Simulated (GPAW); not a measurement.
TlBr (Fm-3m), treated twice.

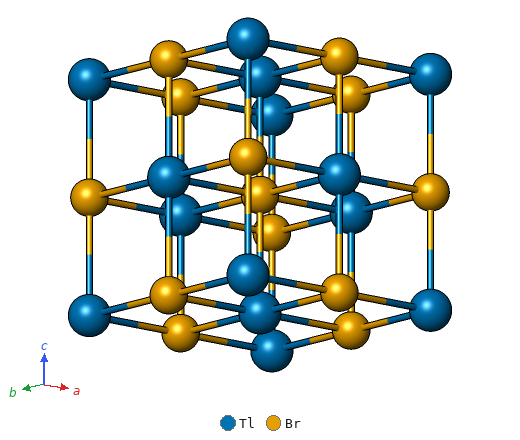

The structure (thallium blue, bromine orange). Some periodic images of atoms are drawn too.

It takes space group Fm-3m (No. 225, cubic). The conventional cell has a = 6.684 Å, b = 6.684 Å, c = 6.684 Å, α = 90.00°, β = 90.00°, γ = 90.00°. Nearest to Tl lie 6 Br at 3.34 Å. Nearest to Br lie 6 Tl at 3.34 Å. Farther neighbours and most contacts between anions are not listed.

```
Tl Br
1.0
     0.00000    3.34204    3.34204
     3.34204    0.00000    3.34204
     3.34204    3.34204    0.00000
Tl Br
1 1
Direct
  0.00000 0.00000 0.00000
  0.50000 0.50000 0.50000
```

The cell and positions are those that the Materials Project relaxed with its own functionals (PBE, PBE+U or r2SCAN), kept fixed. This is not the form that TlBr usually takes at ambient conditions. Spin-orbit coupling is left out unless a run names it.

The first (GPAW, G0W0 on LDA, PAW, 4×4×4 mesh, 159 bands, screening to 96 eV, Godby-Needs plasmon pole) moved the gap on the mesh from 1.92 eV to 3.04 eV.

What gap does the second give (GPAW, one-shot HSE06 on LDA, PAW, 4×4×4 mesh, static)?

2.78 eV, that is −0.27 eV from the first. A hybrid holds a fixed share of exchange, and no screening is computed.

Wall times in the study that this comes from, which may hold more runs than are used here (GPAW, TlBr, 2 atoms, cutoff 450 eV), all on 4 MPI ranks of Arm Neoverse V1, shared host:

| run | level | k-mesh | bands | screening cutoff | frequencies | wall time |
| --- | --- | --- | --- | --- | --- | --- |
| SCF | LDA | 6×6×6 | – | – | – | 4.9 s |
| states at fixed density | LDA | 4×4×4 | 353 | – | – | 14 s |
| G0W0 | LDA | 4×4×4 | 159 | 96 eV | plasmon pole | 44 s |
| hybrid levels | HSE06 on LDA | 4×4×4 | – | – | – | 3.6 s |

Each time is that of one step. Some steps read the files of earlier runs, which need not all be listed here.

[Paths, hosts, dates, memory and timing lines, banners, echoed tables and standing remarks are left out of the program output.]

[Logs are printed without paths, hosts, clocks, repeated set-up lines and the standing remarks that a program may print on its own settings, such as how far it seeks lower states.]

[Runs of the session that timed out or met a known fault of the program may be left out.]

[Hosts, paths, dates, database ids (printed as entryN), source tags and the programs' standing remarks are cut or masked in the printed files.]
